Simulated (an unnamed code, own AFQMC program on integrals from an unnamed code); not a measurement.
# The zinc atom (singlet): quantum Monte Carlo beside coupled cluster, def2-TZVP, part 2 of 2

unnamed code, Gaussian basis, and an in-house AFQMC program on its integrals; all values are calculated; def2-TZVP, frozen cores.

**10. CCSDTQ on RHF**

File in.yaml:

```yaml
crystal:
  periodic: [false, false, false]
  atoms:
    - {symbol: Zn, position_ang: [0.000000, 0.000000, 0.000000]}
basis:
  gaussian: {orbitals: def2-TZVP}
magnetization: {spin_polarized: false}
correlation: {method: ccsdtq, electrons: outside_noble_gas}
```

Launch:

```sh
> dft run in.yaml --threads 1 --pin off --events-out ev --progress --plain --max-ram 16896MiB --backend cuda --devices 0, --max-vram 18GiB
```

The log of the run (excerpt; [...] marks lines left out):

```text
Functional definition: HF
  name "HF"
  cite "Fock, Z. Phys. 61, 126 (1930) doi:10.1007/BF01340294"
  parent pbe
[...]
481 factors; integrals over basis functions are off by at most 3.4e-8 eV
[...]
mean field -48376.59475121 eV, -1777.8070662732 hartree, gradient 5.2e-7 eV, S^2 0.000000; 0 other end points of the search recorded, 0 dependent functions left out
9 core orbitals not correlated: weight in the atoms' cores, before any rotation towards them, 1.000 or more for the frozen orbitals, at most 0.000 for the correlated occupied ones
reference -48376.59475121 eV, -1777.8070662732 hartree; 6, 6 occupied and 33, 33 virtual orbitals, 481 factors
second order -10.98600912 eV of doubles, -0.00000000 eV of singles
cycle   1  -9.73301298 eV  change     1.3e0 eV  update   1.1e-1
[...]
cycle  16  -10.44691736 eV  change    5.8e-7 eV  update   1.1e-6
Total energy: -48387.04166856 eV, -1778.1909834049 hartree
```

Run time: 23 s. Hardware: 1 × NVIDIA H100 80GB HBM3 with 1 thread of AMD EPYC 7R13 (Zen 3), shared host; peak host memory 1.6 GiB.

From the report: correlation -10.4469 eV; T1 0.016; largest double amplitude 0.09.

**11. Phaseless AFQMC, CISD trial on RHF**

It reads the integrals that the CCSD(T) run on this determinant wrote.

Launch:

```sh
> afqmc ham --method phaseless --trial cisd --walkers 4000 --populations 20 --least-time 60 --time-step 0.005 --steps-per-block 50 --equilibration-blocks 40 --max-blocks 4000 --target-error 0.00013 --factor-cut 1e-05 --seed 2481 --release-times 0.24,0.5,1,1.5 --release-step 0.02 --release-every 3 --taylor-order 6
```

The log of the run:

```text
orbitals 39  electrons 6 6  factors 287 of 320
reference energy -1777.80706628 Eh
CCSD correlation -0.37526124 Eh in 9 cycles, weight of the determinant in the CISD state 0.9068
energy of the start -1778.182334 Eh
 block  time / (1/Eh)  mean weight  energy / Eh
     1     0.250  0.9999  -1778.182744
     2     0.500  0.9995  -1778.185991
     3     0.750  0.9991  -1778.187336
     4     1.000  0.9998  -1778.188746
     5     1.250  0.9999  -1778.188886
     6     1.500  0.9999  -1778.187945
     7     1.750  0.9999  -1778.188386
     8     2.000  1.0000  -1778.188878
     9     2.250  0.9991  -1778.189654
    10     2.500  0.9997  -1778.188553
    11     2.750  1.0006  -1778.189128
    13     3.250  1.0002  -1778.189409
    15     3.750  0.9995  -1778.190706
    17     4.250  1.0003  -1778.192066
    19     4.750  0.9998  -1778.190275
    21     5.250  0.9999  -1778.190137
    23     5.750  0.9990  -1778.191865
    25     6.250  1.0000  -1778.189823
    27     6.750  0.9999  -1778.192225
    29     7.250  0.9994  -1778.190735
    31     7.750  1.0002  -1778.189531
    33     8.250  1.0001  -1778.190024
    35     8.750  1.0004  -1778.190772
    37     9.250  0.9995  -1778.190749
    39     9.750  1.0000  -1778.190264
    41    10.250  0.9997  -1778.191226
    43    10.750  0.9999  -1778.190849
    45    11.250  1.0006  -1778.189911
    47    11.750  1.0003  -1778.192050
    49    12.250  1.0002  -1778.190289
    51    12.750  0.9996  -1778.189591
    53    13.250  1.0004  -1778.190407
    55    13.750  1.0000  -1778.190804
    57    14.250  0.9999  -1778.190317
    59    14.750  0.9998  -1778.191297
    61    15.250  0.9999  -1778.191182
    63    15.750  0.9996  -1778.190770
    65    16.250  1.0000  -1778.190800
    67    16.750  0.9996  -1778.191295
    69    17.250  1.0011  -1778.191224
    71    17.750  1.0003  -1778.190837
    73    18.250  0.9996  -1778.189834
    75    18.750  1.0003  -1778.190219
    77    19.250  0.9995  -1778.191492
    79    19.750  1.0000  -1778.190738
    81    20.250  1.0003  -1778.193236
    83    20.750  0.9999  -1778.190058
    85    21.250  0.9999  -1778.190626
    87    21.750  1.0000  -1778.191651
    89    22.250  1.0004  -1778.189269
    91    22.750  1.0004  -1778.191280
    93    23.250  0.9994  -1778.192097
    95    23.750  1.0006  -1778.190415
    97    24.250  1.0000  -1778.191768
    99    24.750  1.0002  -1778.190208
error from the spread of 20 populations
released: time / (1/Eh)  energy / Eh  error  mean overlap
  0.24  -1778.190787  0.000161  0.9980
  0.50  -1778.191013  0.000118  0.9946
  1.00  -1778.190933  0.000181  0.9883
  1.50  -1778.190693  0.000170  0.9884
energy -1778.190947 +/- 0.000117 Eh
```

On 1 × NVIDIA H100 80GB HBM3 with 2 threads of AMD EPYC 7R13 (Zen 3), shared host.

Energy -48387.0407 ± 0.0032 eV. Caveats: constraint bias not in the error.

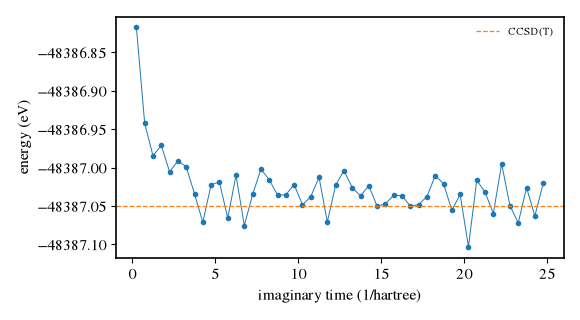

Block energies along the walk.

**12. Phaseless AFQMC, single-determinant trial on RHF**

It reads the integrals that the CCSD(T) run on this determinant wrote.

Launch:

```sh
> afqmc ham --method phaseless --trial hf --walkers 4000 --populations 20 --least-time 40 --time-step 0.005 --steps-per-block 20 --equilibration-blocks 160 --max-blocks 4000 --target-error 0.00063 --factor-cut 1e-05 --seed 595 --taylor-order 6
```

The log of the run:

```text
orbitals 39  electrons 6 6  factors 287 of 320
reference energy -1777.80706628 Eh
CCSD correlation -0.37526124 Eh in 9 cycles, weight of the determinant in the CISD state 0.9068
energy of the start -1777.807067 Eh
 block  time / (1/Eh)  mean weight  energy / Eh
     1     0.100  1.0047  -1778.031240
     2     0.200  1.0049  -1778.103380
     3     0.300  1.0031  -1778.129856
     4     0.400  1.0026  -1778.145237
     5     0.500  1.0018  -1778.153264
     6     0.600  1.0007  -1778.151723
     7     0.700  1.0009  -1778.155298
     8     0.800  1.0011  -1778.160264
     9     0.900  1.0008  -1778.164388
    10     1.000  1.0009  -1778.172155
    12     1.200  1.0010  -1778.182430
    23     2.300  0.9997  -1778.180241
    34     3.400  1.0002  -1778.185974
    45     4.500  0.9994  -1778.193914
    56     5.600  1.0005  -1778.190630
    67     6.700  0.9996  -1778.196876
    78     7.800  0.9987  -1778.190850
    89     8.900  0.9994  -1778.197553
   100    10.000  1.0005  -1778.196356
   111    11.100  0.9999  -1778.190015
   122    12.200  0.9998  -1778.187727
   133    13.300  1.0008  -1778.195108
   144    14.400  1.0003  -1778.196993
   155    15.500  1.0003  -1778.190850
   166    16.600  0.9997  -1778.190050
   177    17.700  0.9999  -1778.191006
   188    18.800  0.9999  -1778.198207
   199    19.900  1.0004  -1778.206781
   210    21.000  1.0000  -1778.191623
   221    22.100  1.0010  -1778.196498
   232    23.200  0.9993  -1778.193166
   243    24.300  0.9997  -1778.187284
   254    25.400  1.0005  -1778.190034
   265    26.500  0.9995  -1778.179704
   276    27.600  1.0005  -1778.192777
   287    28.700  1.0002  -1778.189116
   298    29.800  0.9993  -1778.193301
   309    30.900  1.0004  -1778.192971
   320    32.000  0.9996  -1778.198372
   331    33.100  1.0005  -1778.197258
   342    34.200  1.0006  -1778.193809
   353    35.300  1.0003  -1778.183549
   364    36.400  0.9997  -1778.189706
   375    37.500  1.0002  -1778.183554
   386    38.600  1.0000  -1778.192087
   397    39.700  0.9997  -1778.200261
   408    40.800  1.0003  -1778.191479
   419    41.900  1.0000  -1778.194213
   430    43.000  1.0005  -1778.198103
   441    44.100  1.0002  -1778.191420
error from the spread of 20 populations
energy -1778.193218 +/- 0.000624 Eh
```

Hardware: 1 × NVIDIA H100 80GB HBM3 with 2 threads of AMD EPYC 7R13 (Zen 3), shared host.

Energy -48387.1025 ± 0.0170 eV. Caveats: constraint bias not in the error.

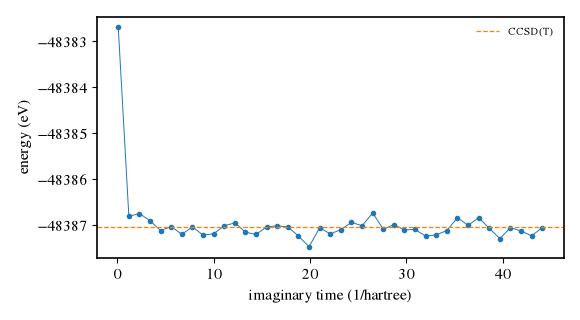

Block energies along the walk.

**13. Free-projection AFQMC, CISD trial on RHF**

It reads the integrals that the CCSD(T) run on this determinant wrote.

Launch:

```sh
> afqmc ham --method free --trial cisd --walkers 4000 --time-step 0.03 --max-blocks 4000 --target-error 0.00025 --factor-cut 1e-05 --seed 69 --times 0,0.21,0.42,0.81,1.2,1.8,2.4,3 --taylor-order 8
```

The log of the run:

```text
orbitals 39  electrons 6 6  factors 287 of 320
reference energy -1777.80706628 Eh
CCSD correlation -0.37526124 Eh in 9 cycles, weight of the determinant in the CISD state 0.9068
repeat  energy at the last time / Eh  error
    10  -1778.190877  0.000519
    20  -1778.190791  0.000319
    30  -1778.190866  0.000264
    40  -1778.190697  0.000227
time / (1/Eh)  energy / Eh  error  mean overlap
  0.00  -1778.182224  0.000141  1.1027
  0.21  -1778.187865  0.000081  1.1026
  0.42  -1778.189225  0.000087  1.1000
  0.81  -1778.190129  0.000087  1.0994
  1.20  -1778.190289  0.000103  1.0977
  1.80  -1778.190666  0.000149  1.0974
  2.40  -1778.190725  0.000178  1.0966
  3.00  -1778.190697  0.000221  1.0901
energy -1778.190697 +/- 0.000221 Eh
```

Hardware: 1 × NVIDIA H100 80GB HBM3 with 2 threads of AMD EPYC 7R13 (Zen 3), shared host.

Energy -48387.0339 ± 0.0060 eV. Caveats: remainder of the start not in the error.

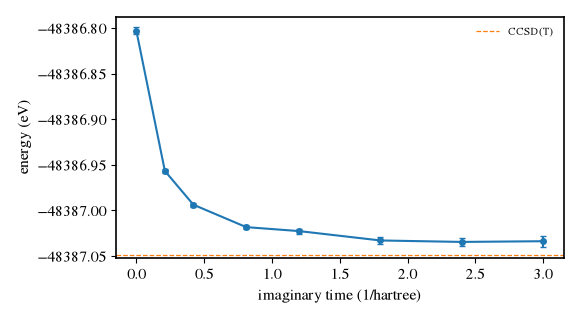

Energy against projection time, with error bars.

**14. UHF**

File in.yaml:

```yaml
crystal:
  periodic: [false, false, false]
  atoms:
    - {symbol: Zn, position_ang: [0.000000, 0.000000, 0.000000]}
basis:
  gaussian: {orbitals: def2-TZVP}
magnetization: {spin_polarized: true, initial_magnetization: 0}
hamiltonian: {xc: hf}
output: {orbitals: {seedname: orbitals}}
```

Launch:

```sh
> dft run in.yaml --threads 1 --pin off --events-out ev --progress --plain --max-ram 16896MiB --backend cuda --devices 0, --max-vram 18GiB
```

The log of the run:

```text
Functional definition: HF
  name "HF"
  cite "Fock, Z. Phys. 61, 126 (1930) doi:10.1007/BF01340294"
  parent pbe
  exchange = exact_x
  correlation = 0
320 factors; integrals over basis functions are off by at most 9.1e-5 eV
mean field evaluation 1: about -48376.5947 eV, gradient 7.8e-2 eV
mean field evaluation 2: about -48376.5947 eV, gradient 7.8e-2 eV
mean field evaluation 4: about -48376.5948 eV, gradient 3.9e-5 eV
mean field evaluation 8: about -48376.2435 eV, gradient 2.6e0 eV
mean field evaluation 16: about -48366.6725 eV, gradient 1.0e1 eV
mean field -48376.59475127 eV, -1777.8070662753 hartree, gradient 3.9e-5 eV, S^2 0.000000; 0 other end points of the search recorded, 0 dependent functions left out
reference -48376.59475127 eV, -1777.8070662753 hartree; 15, 15 occupied and 33, 33 virtual orbitals, 320 factors
Total energy: -48376.59475127 eV, -1777.8070662753 hartree
```

Run time: 1.7 s. Hardware: 1 × NVIDIA H100 80GB HBM3 with 1 thread of AMD EPYC 7R13 (Zen 3), shared host; peak host memory 1.6 GiB.

From the report: ⟨S²⟩ of the determinant 0.000 (pure singlet: 0.00).

**15. All levels side by side**

On the RHF determinant, counted from CCSDTQ (a yardstick, not exact):

```tsv
level	energy (eV)	from CCSDTQ (meV)	statistical error (meV)
HF	-48376.5948	+10446.9	
MP2	-48387.5807	-539.1	
CCSD	-48386.8061	+235.5	
CCSD(T)	-48387.0494	-7.7	
CCSDT(Q)	-48387.0365	+5.2	
CCSDTQ	-48387.0417	0.0	
Phaseless AFQMC, CISD trial, step 0.005, 4000 walkers	-48387.0407	+1.0	3.2
Phaseless AFQMC, single-determinant trial, step 0.005, 4000 walkers	-48387.1025	-60.8	17.0
Free-projection AFQMC, CISD trial, step 0.03, 4000 walkers	-48387.0339	+7.8	6.0
```

The functionals' totals stand on their own zeros and serve differences with other points: PBE -48412.590 eV; r2SCAN -48419.236 eV; PBE0 -48412.981 eV; B3LYP -48421.378 eV; wB97M-V -48417.152 eV; B2PLYP -48411.572 eV.

**16. Outcome**

This closing draws on all 2 parts.

| quantity | value |
| --- | --- |
| CCSD(T) on RHF from CCSDTQ | -7.7 meV |
| Phaseless AFQMC, CISD trial on RHF from CCSDTQ | +1.0 ± 3.2 meV |
| Phaseless AFQMC, single-determinant trial on RHF from CCSDTQ | -60.8 ± 17.0 meV |
| Free-projection AFQMC, CISD trial on RHF from CCSDTQ | +7.8 ± 6.0 meV |

What this shows: On RHF the phaseless walk with the CISD trial lies +1.0 meV from CCSDTQ, within three error bars. A single-determinant trial moves the result by -61.8 meV. Free projection has no constraint; at the last time it gives +7.8 ± 6.0 meV. Error bars are statistical and leave out the constraint, the time step and what remains of the start.
